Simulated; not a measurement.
# Bands of NiO along high-symmetry lines by spin

NiO, cubic, space group Fm3̄m (No. 225); a = 4.172 Å. Calculated with the PBE+U functional (a plane-wave cutoff of 1400 eV and 12 × 12 × 12 k-points). The cell of 2 atoms carries a moment of 2.00 μB. Zero is the Fermi level, the same for both spins.

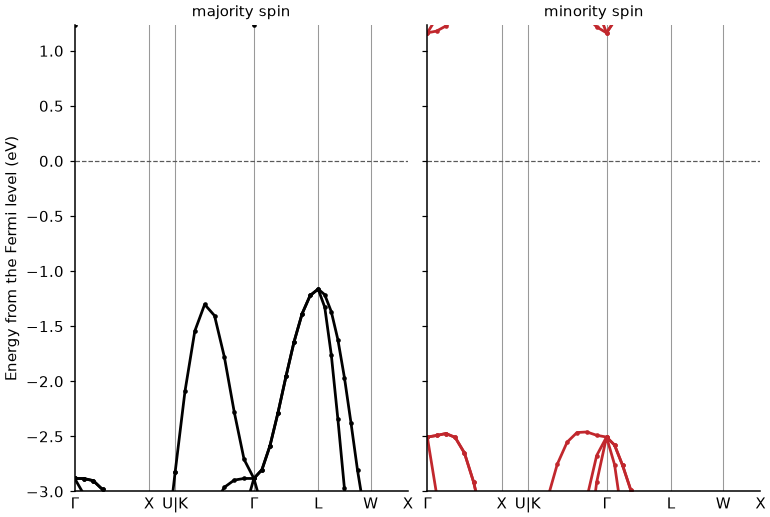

The majority spin has a gap of 2.39 eV at the Fermi level on these lines, from −1.16 to 1.23 eV. The minority spin has a gap of 3.62 eV at the Fermi level on these lines, from −2.46 to 1.16 eV. The bands are those of this one magnetic state; whether another order of the moments lies lower isn't tested here.

Run times and hardware (PBE+U, spin-polarised, NiO, 2 atoms, k-mesh 12×12×12, cutoff 1400 eV), all on 4 threads of AMD EPYC 7R43 (Zen 3), shared host:

| run | dense mesh | wall time |
| --- | --- | --- |
| SCF | – | 3.8 s |
| SCF, dense-mesh levels and bands, from a saved state | 22×22×22 | 8.2 s |
